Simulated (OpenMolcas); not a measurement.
**Multiconfigurational calculation, with input and output: Cr⁴⁺**

Cr⁴⁺, among 6 point charges of −2.2 e at 1.83 Å, tetragonal octahedron (D4h), axial distortion 1.15, whose field is part of the energies. Computed at this level: state-averaged CASSCF, active space 2 electrons in the shell 3d, basis ANO-RCC-VDZP, DKH2 scalar Hamiltonian, spin-orbit coupling by RASSI with atomic mean-field integrals (OpenMolcas).

## The program's output (extracts)
```
--- SEWARD ---
Basis set label: CR.ANO-RCC...5S4P2D1F.

      Electronic valence basis set:
      ------------------
      Associated Effective Charge  24.000000 au
      Associated Actual Charge     24.000000 au
      Nuclear Model: Point charge

      Shell  nPrim  nBasis  Cartesian Spherical Contaminant
         s      21       5        X
         p      15       4        X
         d      10       2                 X
         f       6       1                 X
                  Relativistic Douglas-Kroll-Hess integrals:
                    - DKH order of Hamiltonian: 2
                    - DKH order of Properties : 0
                  Atomic mean-field integrals
--- RASSCF ---
Wave function specifications:
      -----------------------------

      Number of closed shell electrons          18
      Number of electrons in active shells       2
      Max number of holes in RAS1 space          0
      Max nr of electrons in RAS3 space          0
      Number of inactive orbitals                9
      Number of active orbitals                  5
      Number of secondary orbitals              20
      Spin quantum number                      1.0
      State symmetry                             1
Orbital specifications:
      -----------------------

      Symmetry species                           1   2
                                                ag  au
      Frozen orbitals                            0   0
      Inactive orbitals                          3   6
      Active orbitals                            5   0
      RAS1 orbitals                              0   0
      RAS2 orbitals                              5   0
      RAS3 orbitals                              0   0
      Secondary orbitals                         7  13
      Deleted orbitals                           0   0
      Number of basis functions                 15  19
      Number of CSFs                            10
      Number of root(s) required                10
      Iter CI   SX   CI       RASSCF       Energy    max ROT     max BLB   max BLB  Level Ln srch  Step   QN
          iter iter root      energy       change     param      element    value   shift minimum  type update
 Nr of preliminary CI iterations:   1
      Total energies have been shifted. Add                -1000.00 au
        1   1    7    0   -60.14126892    0.00E+00   3.08E-01*   4  10 2 -6.05E-01*  0.00   0.00    SX    NO
        2   1    7    0   -60.56651653   -4.25E-01*  3.50E-02    6  12 2  1.82E-01*  0.21   0.00    SX    NO
        3   1    6    0   -60.57878149   -1.23E-02* -1.96E-02    4  10 2 -2.16E-02*  0.15   0.00    SX    NO
        4   1    6    0   -60.57953668   -7.55E-04*  5.42E-03    6  12 2  1.10E-02*  0.17   0.00    SX    NO
        5   1    6    0   -60.57961580   -7.91E-05* -2.49E-03    4  10 2 -3.10E-03*  0.16   0.75    QN   YES
        6   1    4    0   -60.57962619   -1.04E-05*  6.13E-04    6   9 1 -1.25E-04*  0.16   0.99    QN   YES
        7   1    4    0   -60.57962624   -4.78E-08* -2.06E-04    6  12 2  7.46E-05   0.16   0.65    QN   YES
        8   1    3    0   -60.57962626   -1.92E-08* -4.69E-07    6  12 2  4.41E-06   0.16   1.00    QN   YES
        9   1    2    0   -60.57962626   -6.59E-12   9.58E-08    6  12 2  7.50E-07   0.16   1.12    QN   YES
      Convergence after  9 iterations
       10   1    2    0   -60.57962626   -2.27E-13   9.58E-08    3  13 1 -2.27E-08   0.16   1.12    QN   YES
      Natural orbitals and occupation numbers for root  1
      sym 1:   0.081890   0.918110  -0.000000   0.918110   0.081890
      Natural orbitals and occupation numbers for root  2
      sym 1:   0.763071   0.763071   0.236929   0.236929  -0.000000
      Natural orbitals and occupation numbers for root  3
      sym 1:   0.763071   0.763071   0.236929   0.236929  -0.000000
::    RASSCF root number  1 Total energy:  -1060.62464862
::    RASSCF root number  2 Total energy:  -1060.61772765
::    RASSCF root number  3 Total energy:  -1060.61772765
::    RASSCF root number  4 Total energy:  -1060.60521352
::    RASSCF root number  5 Total energy:  -1060.59993564
::    RASSCF root number  6 Total energy:  -1060.59993564
::    RASSCF root number  7 Total energy:  -1060.58127206
::    RASSCF root number  8 Total energy:  -1060.52574561
::    RASSCF root number  9 Total energy:  -1060.52574561
::    RASSCF root number 10 Total energy:  -1060.49831058
--- RASSCF ---
Wave function specifications:
      -----------------------------

      Number of closed shell electrons          18
      Number of electrons in active shells       2
      Max number of holes in RAS1 space          0
      Max nr of electrons in RAS3 space          0
      Number of inactive orbitals                9
      Number of active orbitals                  5
      Number of secondary orbitals              20
      Spin quantum number                      0.0
      State symmetry                             1
Orbital specifications:
      -----------------------

      Symmetry species                           1   2
                                                ag  au
      Frozen orbitals                            0   0
      Inactive orbitals                          3   6
      Active orbitals                            5   0
      RAS1 orbitals                              0   0
      RAS2 orbitals                              5   0
      RAS3 orbitals                              0   0
      Secondary orbitals                         7  13
      Deleted orbitals                           0   0
      Number of basis functions                 15  19
      Number of CSFs                            15
      Number of root(s) required                15
      Iter CI   SX   CI       RASSCF       Energy    max ROT     max BLB   max BLB  Level Ln srch  Step   QN
          iter iter root      energy       change     param      element    value   shift minimum  type update
 Nr of preliminary CI iterations:   1
      Total energies have been shifted. Add                -1000.00 au
        1   1    5    0   -60.49483492    0.00E+00   1.62E-02    5  12 1 -7.91E-03*  0.16   0.00    SX    NO
        2   1    6    0   -60.49544070   -6.06E-04*  2.68E-03    4  12 2 -8.23E-03*  0.14   0.00    SX    NO
        3   1    5    0   -60.49547506   -3.44E-05*  1.19E-03    4  12 2  1.83E-03*  0.15   0.00    SX    NO
        4   1    5    0   -60.49547851   -3.45E-06* -4.41E-04    4  12 2 -7.03E-04*  0.15   0.00    SX    NO
        5   1    4    0   -60.49547890   -3.89E-07* -1.58E-04    4  12 2  2.24E-04*  0.15   0.74    QN   YES
        6   1    4    0   -60.49547895   -5.45E-08* -1.79E-05    6   9 1  3.54E-06   0.15   0.99    QN   YES
        7   1    3    0   -60.49547895   -8.62E-11  -5.04E-06    5  11 2 -2.22E-06   0.15   0.71    QN   YES
      Convergence after  7 iterations
        8   1    3    0   -60.49547895   -1.77E-11  -5.04E-06    3  10 1 -9.00E-08   0.15   0.71    QN   YES
      Natural orbitals and occupation numbers for root  1
      sym 1:   0.760800   0.239200   0.760800   0.239200   0.000000
      Natural orbitals and occupation numbers for root  2
      sym 1:   0.893583  -0.000000   0.893583   0.106417   0.106417
      Natural orbitals and occupation numbers for root  3
      sym 1:   0.777531   0.777531   0.222469   0.000000   0.222469
::    RASSCF root number  1 Total energy:  -1060.54823992
::    RASSCF root number  2 Total energy:  -1060.54418126
::    RASSCF root number  3 Total energy:  -1060.53913598
::    RASSCF root number  4 Total energy:  -1060.53913598
::    RASSCF root number  5 Total energy:  -1060.53064242
::    RASSCF root number  6 Total energy:  -1060.50706441
::    RASSCF root number  7 Total energy:  -1060.50706441
::    RASSCF root number  8 Total energy:  -1060.50601008
::    RASSCF root number  9 Total energy:  -1060.50349083
::    RASSCF root number 10 Total energy:  -1060.48776104
::    RASSCF root number 11 Total energy:  -1060.48776104
::    RASSCF root number 12 Total energy:  -1060.48173540
::    RASSCF root number 13 Total energy:  -1060.46513982
::    RASSCF root number 14 Total energy:  -1060.46276536
::    RASSCF root number 15 Total energy:  -1060.32205636
--- RASSI ---
SPIN-FREE ENERGIES:
  (Shifted by EMIN (a.u.) =      -1060.6246486183)

 SF State       Relative EMIN(au)   Rel lowest level(eV)    D:o, cm**(-1)      L_eff

     1             0.0000000000        0.0000000000              0.0000         3.0
     2             0.0069209706        0.1883292038           1518.9775         3.0
     3             0.0069209706        0.1883292038           1518.9775         3.0
     4             0.0194351031        0.5288560968           4265.5121         3.0
     5             0.0247129776        0.6724743785           5423.8716         3.0
     6             0.0247129776        0.6724743785           5423.8716         3.0
     7             0.0433765599        1.1803363265           9520.0545         3.0
    11             0.0764086952        2.0791865188          16769.7702         2.3
    12             0.0804673616        2.1896284575          17660.5445         2.6
    13             0.0855126426        2.3269175469          18767.8557         2.2
    14             0.0855126426        2.3269175469          18767.8557         2.2
    15             0.0940061978        2.5580389572          20631.9756         2.3
     8             0.0989030117        2.6912880517          21706.7020         1.1
     9             0.0989030117        2.6912880517          21706.7020         1.1
    16             0.1175842034        3.1996291739          25806.7497         4.0
    17             0.1175842034        3.1996291739          25806.7497         4.0
    18             0.1186385357        3.2283190197          26038.1489         3.9
    19             0.1211577878        3.2968713615          26591.0608         3.8
    10             0.1263380403        3.4378332117          27727.9948         1.1
    20             0.1368875780        3.7249007570          30043.3507         3.9
    21             0.1368875780        3.7249007570          30043.3507         3.9
    22             0.1429132170        3.8888667487          31365.8256         3.6
    23             0.1595087946        4.3404554194          35008.1339         4.0
    24             0.1618832619        4.4050679665          35529.2692         3.8
    25             0.3025922584        8.2339548195          66411.3244         0.4
     Dipole printing threshold changed to   1.00000000E+00
Eigenvalues of complex Hamiltonian:
   -----------------------------------
  (Shifted by EMIN (a.u.) =      -1060.6246486183)

 SO State       Relative EMIN(au)   Rel lowest level(eV)    D:o, cm**(-1)     J-value

     1            -0.0007478794        0.0000000000              0.0000         2.7
     2            -0.0003898674        0.0097420012             78.5745         2.8
     3            -0.0003898674        0.0097420012             78.5745         2.8
     4             0.0061082922        0.1865659319           1504.7557         2.2
     5             0.0064990297        0.1971984419           1590.5127         2.5
     6             0.0070158747        0.2112625114           1703.9471         2.8
     7             0.0070158747        0.2112625114           1703.9471         2.8
     8             0.0070814537        0.2130470071           1718.3400         2.7
     9             0.0076917106        0.2296529426           1852.2759         3.1
    10             0.0194959702        0.5508632106           4443.0114         2.7
    11             0.0194959702        0.5508632106           4443.0114         2.7
    12             0.0197680798        0.5582676893           4502.7326         3.0
    13             0.0232824874        0.6538995917           5274.0559         2.0
    14             0.0236060416        0.6627039490           5345.0678         2.3
    15             0.0246335579        0.6906640931           5570.5816         2.3
    16             0.0246335579        0.6906640931           5570.5816         2.3
    17             0.0260357323        0.7288192018           5878.3233         2.0
    18             0.0260937651        0.7303983539           5891.0600         2.1
    19             0.0435602759        1.2056863269           9724.5160         2.6
    20             0.0435602759        1.2056863269           9724.5160         2.6
    21             0.0435722268        1.2060115275           9727.1390         2.9
    22             0.0763975323        2.0992335928          16931.4608         1.5
    23             0.0803200503        2.2059707453          17792.3540         1.9
    24             0.0853623148        2.3431777531          18899.0031         1.9
    25             0.0853623148        2.3431777531          18899.0031         1.9
    26             0.0935807803        2.5668135934          20702.7478         2.0
    27             0.0981581104        2.6913690894          21707.3556         1.0
    28             0.0984380006        2.6989852904          21768.7844         1.0
    29             0.0990611865        2.7159430433          21905.5579         1.3
    30             0.0990611865        2.7159430433          21905.5579         1.3
    31             0.0997553087        2.7348310686          22057.9001         1.1
    32             0.0998221244        2.7366492171          22072.5645         1.1
    33             0.1176048561        3.2205419990          25975.4230         3.8
    34             0.1176048561        3.2205419990          25975.4230         3.8
    35             0.1186496193        3.2489714521          26204.7220         3.9
    36             0.1212180856        3.3188629828          26768.4352         3.3
    37             0.1263944569        3.4597192190          27904.5174         1.4
    38             0.1263944569        3.4597192190          27904.5174         1.4
    39             0.1264715874        3.4618180482          27921.4456         1.7
    40             0.1369324614        3.7464729317          30217.3420         2.9
    41             0.1369324614        3.7464729317          30217.3420         2.9
Weights of the five most important spin-orbit-free states for each spin-orbit state.

 SO State  Total energy (au)           Spin-free states, spin, and weights
 -------------------------------------------------------------------------------------------------------
    1        -0.000748       1 1.0  0.9206    2 1.0  0.0370    3 1.0  0.0370    6 1.0  0.0025    5 1.0  0.0025
    2        -0.000390       1 1.0  0.9550    2 1.0  0.0424    5 1.0  0.0011    6 1.0  0.0008    4 1.0  0.0003
    3        -0.000390       1 1.0  0.9550    3 1.0  0.0424    6 1.0  0.0011    5 1.0  0.0008    4 1.0  0.0003
    4         0.006108       3 1.0  0.4830    2 1.0  0.4830    4 1.0  0.0260    5 1.0  0.0036    6 1.0  0.0036
    5         0.006499       2 1.0  0.4962    3 1.0  0.4962    5 1.0  0.0036    6 1.0  0.0036    7 1.0  0.0001
    6         0.007016       3 1.0  0.9417    1 1.0  0.0427    4 1.0  0.0150    7 1.0  0.0003    6 1.0  0.0001
    7         0.007016       2 1.0  0.9417    1 1.0  0.0427    4 1.0  0.0150    7 1.0  0.0003    5 1.0  0.0001
    8         0.007081       3 1.0  0.4970    2 1.0  0.4970    6 1.0  0.0029    5 1.0  0.0029   23 0.0  0.0000
    9         0.007692       2 1.0  0.4603    3 1.0  0.4603    1 1.0  0.0762    6 1.0  0.0015    5 1.0  0.0015
   10         0.019496       4 1.0  0.9798    3 1.0  0.0078    2 1.0  0.0078    7 1.0  0.0041   13 0.0  0.0002
   11         0.019496       4 1.0  0.9798    2 1.0  0.0078    3 1.0  0.0078    7 1.0  0.0041   14 0.0  0.0002
   12         0.019768       4 1.0  0.9732    3 1.0  0.0126    2 1.0  0.0126    6 1.0  0.0007    5 1.0  0.0007
```

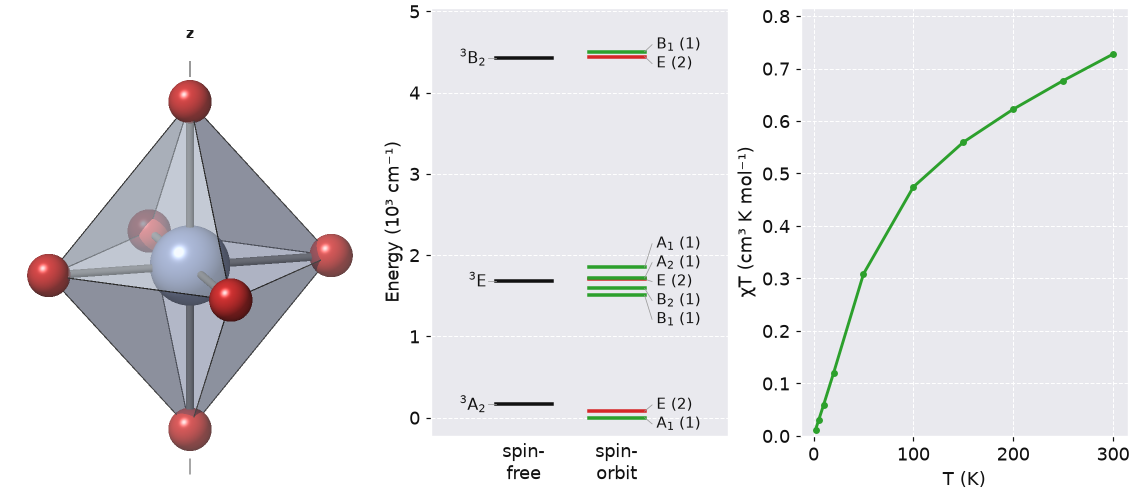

*Cr⁴⁺ (3d²) among 6 point charges of −2.2 e at 1.83 Å, arranged as: tetragonal octahedron (D4h), axial distortion 1.15, with its levels and susceptibility. Labels give the representation in O, Td, D4 or D3 as the site allows (double group for half-integer spin) where it could be assigned and, in brackets, the degeneracy; spin-free states, where drawn, share the zero of the spin-orbit levels. Powder susceptibility by Van Vleck's formula.*

The ground level is A₁, non-degenerate, 100 % from states of spin multiplicity 3. The next level lies at 79 cm⁻¹ (E). The lowest spin-free state is ³A₂, from the free-ion F term; of the same spin there follow at 1,520 cm⁻¹ (³E) and 4,270 cm⁻¹ (³B₂) above it. χT is 0.0117 cm³ K mol⁻¹ at 2 K and 0.727 at 300 K, an effective moment of 2.41 μB.

## Input file
```
&GATEWAY
Coord
1

Cr 0.0 0.0 0.0
Basis=ANO-RCC-VDZP
Group=XYZ
NoMove
AngMom=0.0 0.0 0.0
AMFI
XField
3 Angstrom 0
1.830000 0.000000 0.000000 -2.200000
0.000000 1.830000 0.000000 -2.200000
0.000000 0.000000 2.104500 -2.200000
&SEWARD
&RASSCF
FileOrb=start.orb
Symmetry=1
Spin=3
nActEl=2 0 0
Inactive=3 6
Ras2=5 0
CIRoot=10 10 1
SDav=10
CIMx=300
Iter=120 100
PrWF=0.3
OrbListing=Nothing
MaxOrb=0
>>> COPY $Project.JobIph JOB001
&RASSCF
FileOrb=start.orb
Symmetry=1
Spin=1
nActEl=2 0 0
Inactive=3 6
Ras2=5 0
CIRoot=15 15 1
SDav=15
CIMx=300
Iter=120 100
PrWF=0.3
OrbListing=Nothing
MaxOrb=0
>>> COPY $Project.JobIph JOB002
&RASSI
NrOfJobIphs=2 10 15
1 2 3 4 5 6 7 8 9 10
1 2 3 4 5 6 7 8 9 10 11 12 13 14 15
IphNames
JOB001
JOB002
EJob
SpinOrbit
DIPRint=1.0
SOCoupling=1000.0
Subsets=2
Property=9
'ANGMOM' 1 'ANGMOM' 2 'ANGMOM' 3 'MLTPL  1' 1 'MLTPL  1' 2 'MLTPL  1' 3
'AMFI' 1 'AMFI' 2 'AMFI' 3
SOProperty=3
'ANGMOM' 1 'ANGMOM' 2 'ANGMOM' 3
```

The file start.orb holds starting orbitals from an earlier step. A driver script formed the levels outside the program, from RASSI's spin-orbit matrix and the active-space energies, averaged over the components of each term or state.

Run as:
```bash
OMP_NUM_THREADS=1 MOLCAS_MEM=1689 MOLCAS_PROJECT=a pymolcas a.inp > a.log  # once for each step of the input, in one work folder
```

## Summary

- outcome: converged
- energy of the lowest spin-free term: −1060.62465 hartree
- energy of the lowest spin-orbit level: −1060.62540 hartree
- largest spread among components of a term: 0.0 cm⁻¹
- hardware: 1 thread of Arm Neoverse V1, 24 GiB of memory available, shared host
- wall time: 4.9 s

## Remarks

Without dynamic correlation the splittings between terms come out too large, often by 20 to 50 %. Caveats: point charges lack covalency, field too small at true ligand charges.
